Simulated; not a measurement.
**Single-point calculation of CH4OSi2**

- system: CH4OSi2
- method: RKS B3LYP-D4/def2-TZVPP

The geometry is a minimum found at another level. The geometry comes from this level: PBE0-D4/def2-TZVP.

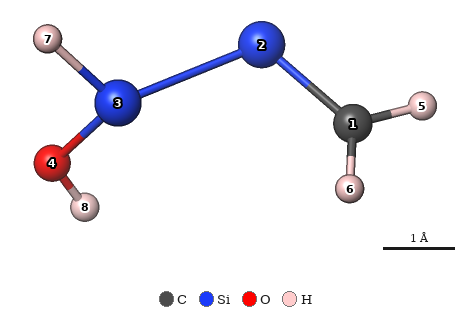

Figure 1. The input geometry (ball-and-stick view, seen at a tilt; atoms are numbered from 1 in the order of the input). Bond lengths as drawn: C–H 1.08 to 1.09 Å, C–Si 1.73 Å, H–O 0.96 Å, H–Si 1.49 Å, O–Si 1.64 Å and Si–Si 2.29 Å.

Input file
```yaml
crystal:
  periodic: [false, false, false]
  atoms:
    - {symbol: C, position_ang: [-0.767888, 1.833136, -0.367940]}
    - {symbol: Si, position_ang: [-0.448382, 0.782668, 0.968686]}
    - {symbol: Si, position_ang: [0.948145, -0.966286, 0.467843]}
    - {symbol: O, position_ang: [0.389953, -2.372559, -0.167384]}
    - {symbol: H, position_ang: [-1.508099, 2.623212, -0.271271]}
    - {symbol: H, position_ang: [-0.217666, 1.849111, -1.301232]}
    - {symbol: H, position_ang: [1.898499, -1.462897, 1.508093]}
    - {symbol: H, position_ang: [-0.294562, -2.286375, -0.836796]}
basis:
  gaussian: {orbitals: def2-TZVPP}
hamiltonian: {xc: {name: B3LYP}, dispersion: d4}
```

Run as:
```bash
dft run in.yaml --threads 2 --pin off --events-out ev --progress --plain --max-ram 4352MiB
```

The program's output
```
Functional definition: B3LYP
  name "B3LYP"
  cite "Stephens, Devlin, Chabalowski & Frisch, J. Phys. Chem. 98, 11623 (1994) doi:10.1021/j100096a001"
  cite "Becke, Phys. Rev. A 38, 3098 (1988) doi:10.1103/PhysRevA.38.3098"
  cite "Lee, Yang & Parr, Phys. Rev. B 37, 785 (1988) doi:10.1103/PhysRevB.37.785"
  cite "Vosko, Wilk & Nusair, Can. J. Phys. 58, 1200 (1980) doi:10.1139/p80-159"
  parameter a0 = 0.2
  parameter ax = 0.72
  parameter ac = 0.81
  exchange = (1 - a0 - ax)*slater_x + ax*b88_x + a0*exact_x
  correlation = (1 - ac)*vwn_rpa_c + ac*lyp_c
1149 factors; their error is unknown
mean field evaluation 1: about -18889.3448 eV, gradient 8.6e1 eV
mean field evaluation 2: about -18825.7394 eV, gradient 1.6e2 eV
mean field evaluation 4: about -18902.1668 eV, gradient 3.2e1 eV
mean field evaluation 8: about -18905.6687 eV, gradient 1.8e-1 eV
mean field evaluation 16: about -18905.6892 eV, gradient 2.3e-4 eV
mean field -18905.68918390 eV, -694.7712627719 hartree, gradient 3.6e-5 eV, S^2 0.000000; 0 other end points of the search recorded, 0 dependent functions left out
reference -18905.68944317 eV, -694.7712722999 hartree; 23, 23 occupied and 179, 179 virtual orbitals, 1149 factors
Total energy: -18906.00105391 eV, -694.7827237832 hartree
```

Results in brief

- outcome: converged
- total energy: −18906.0011 eV
- mean-field energy: −18905.6894 eV
- dispersion energy: −0.3116 eV
- SCF solution under orbital rotations: stable
- hardware: 2 threads of Arm Neoverse V1, 23 GiB of memory available, shared host
- wall time: 3.1 s (CPU time 6 s)
- peak memory: 0.33 GiB
